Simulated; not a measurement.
## Run report: HF, single-point calculation

The run: single-point calculation of HF. Method and program: RKS PBE-QIDH (frozen core)/def2-TZVPP.

The geometry comes from this level: PBE0-D4/def2-TZVP.

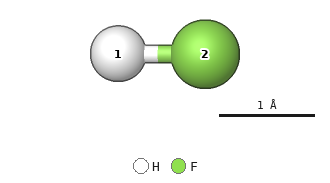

*The structure (ball-and-stick view, seen at a tilt; atoms are numbered from 1 in the order of the input).*

Bond lengths as drawn: F–H 0.92 Å.

## Input
```yaml
crystal:
  periodic: [false, false, false]
  atoms:
    - {symbol: H, position_ang: [1.285113, 0.116674, -1.506960]}
    - {symbol: F, position_ang: [0.458557, -0.042597, -1.878358]}
basis:
  gaussian: {orbitals: def2-TZVPP}
hamiltonian: {xc: {name: PBE-QIDH}}
```

Run as:
```bash
dft run in.yaml --threads 8 --pin off --events-out ev --progress --plain --max-ram 19148MiB
```

## Output
```
Functional definition: PBE-QIDH
  name "PBE-QIDH"
  cite "Brémond, Sancho-García, Pérez-Jiménez & Adamo, J. Chem. Phys. 141, 031101 (2014) doi:10.1063/1.4890314"
  cite "Perdew, Burke & Ernzerhof, Phys. Rev. Lett. 77, 3865 (1996) doi:10.1103/PhysRevLett.77.3865"
  parameter a = 3^(-1/3)
  parameter c = 1/3
  exchange = (1 - a)*pbe_x + a*exact_x
  correlation = (1 - c)*pbe_c + c*(mp2_os + mp2_ss)
287 factors; integrals over basis functions are off by at most 1.0e-3 eV
mean field evaluation 1: about -2727.8657 eV, gradient 2.7e1 eV
mean field evaluation 2: about -2727.8657 eV, gradient 2.7e1 eV
mean field evaluation 4: about -2728.9209 eV, gradient 7.9e-1 eV
mean field evaluation 8: about -2728.9225 eV, gradient 4.7e-3 eV
mean field -2728.92248808 eV, -100.2860517068 hartree, gradient 3.9e-6 eV, S^2 0.000000; 0 other end points of the search recorded, 0 dependent functions left out
1 core orbitals not correlated: weight in the atoms' cores, before any rotation towards them, 1.000 or more for the frozen orbitals, at most 0.000 for the correlated occupied ones
reference -2728.92249143 eV, -100.2860518300 hartree; 4, 4 occupied and 40, 40 virtual orbitals, 287 factors
second order -8.07155382 eV of doubles, -0.00000000 eV of singles
Total energy: -2731.61300937 eV, -100.3849265407 hartree
```

## Summary

| quantity | value |
| --- | --- |
| outcome | converged |
| total energy | −2731.6130 eV |
| mean-field energy | −2728.9225 eV |
| SCF solution under orbital rotations | stable |
| hardware | 8 threads of Intel Xeon @ 2.50GHz, 180 GiB of memory available, shared host |
| wall time | 1.1 s (CPU time 1.4 s) |
| peak memory | 0.62 GiB |
